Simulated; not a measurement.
**CsSnI₃: density, localisation and related maps**

```cif
data_structure
_symmetry_space_group_name_H-M 'P 1'
_symmetry_Int_Tables_number 1
_cell_length_a 6.2059
_cell_length_b 6.2059
_cell_length_c 6.2059
_cell_angle_alpha 90.000
_cell_angle_beta 90.000
_cell_angle_gamma 90.000
_cell_volume 239.01
loop_
_atom_site_label
_atom_site_type_symbol
_atom_site_fract_x
_atom_site_fract_y
_atom_site_fract_z
_atom_site_occupancy
Cs1 Cs 0.00000 0.00000 0.00000 1
Sn1 Sn 0.50000 0.50000 0.50000 1
I1 I 0.00000 0.50000 0.50000 1
I2 I 0.50000 0.00000 0.50000 1
I3 I 0.50000 0.50000 0.00000 1
```

Space group Pm-3m.

All numbers below come from an electronic-structure code, DFT PBE, scalar-relativistic, plane waves, PAW.

In a PAW calculation such maps are meaningful between the atoms, not at the nuclei.

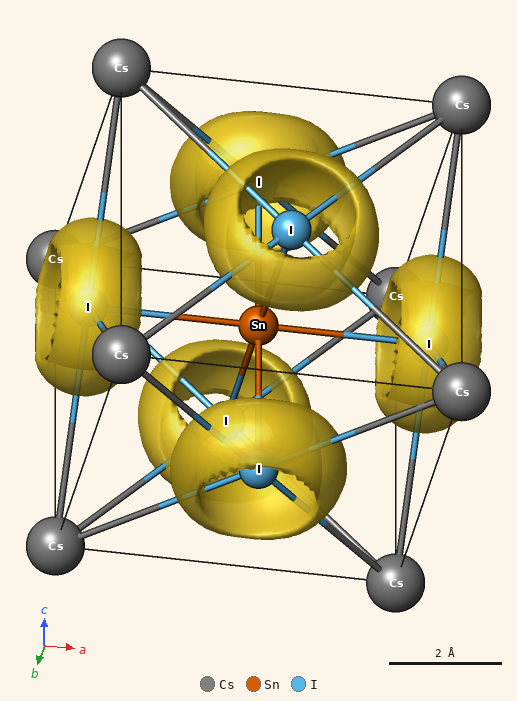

Figure 1. Isosurface of the electron localisation function at 0.75 (yellow), seen at an oblique angle. Only the valence region is drawn (cores and ρ < 0.01 e/Å³ removed). Sticks mark near contacts.

Where are the electrons localised?

The surface consists of three regions wrapped around I (the valence shell of each), counted in one cell of 5 atoms. Regions shared between cells count once. Along the contacts the grid gives the following. Sn–I (3.10 Å): the ELF peaks at about 0.65 in the valence shell of I, 1.2 Å from its nucleus, and drops to about 0.30 between the two atoms. Cs–I (4.39 Å): the ELF peaks at about 0.80 in the valence shell of I, 1.4 Å from its nucleus, and drops to about 0 between the two atoms; an ionic contact with no shared pair.

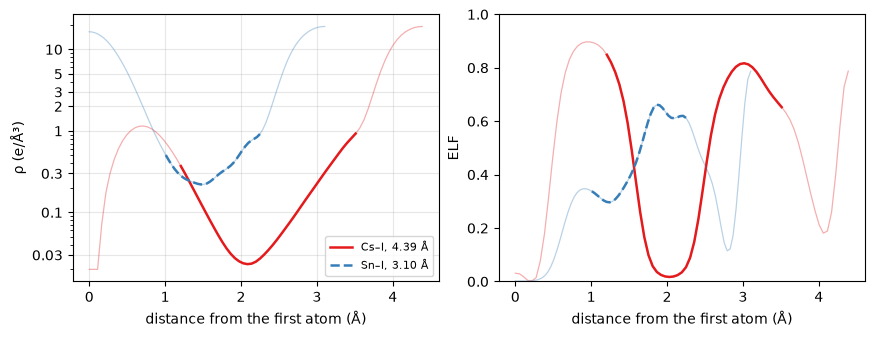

Figure 2. Valence electron density and ELF along straight lines between neighbouring atoms. Thin, pale parts lie inside the atomic spheres.

What can be read from the curves?

Cs–I (4.39 Å): ρ at the midpoint is about 0.02 e/Å³; the ELF peaks at about 0.80 in the valence shell of I, 1.4 Å from its nucleus, and drops to about 0 between the two atoms; a largely ionic contact.
Sn–I (3.10 Å): ρ at the midpoint is about 0.23 e/Å³; the ELF peaks at about 0.65 in the valence shell of I, 1.2 Å from its nucleus, and drops to about 0.30 between the two atoms.

Does the calculation give a band gap?

It is gapped, with a Kohn–Sham gap of 0.31 eV on the k-point mesh (the band edges may lie off the mesh, which would make the gap smaller).

Timing: the PBE relaxation behind this (5 atoms in its input) needed 2.8 s (wall time) on 4 threads of Intel Xeon 6975P-C (Granite Rapids), with a peak memory of 0.74 GiB. Command: `dft run input.yaml --threads 4 --pin off --max-ram 16384MiB --backend cpu --events-out ev --progress --plain --runs-dir out`. The host was shared, so the time is rough. The program was a development build.
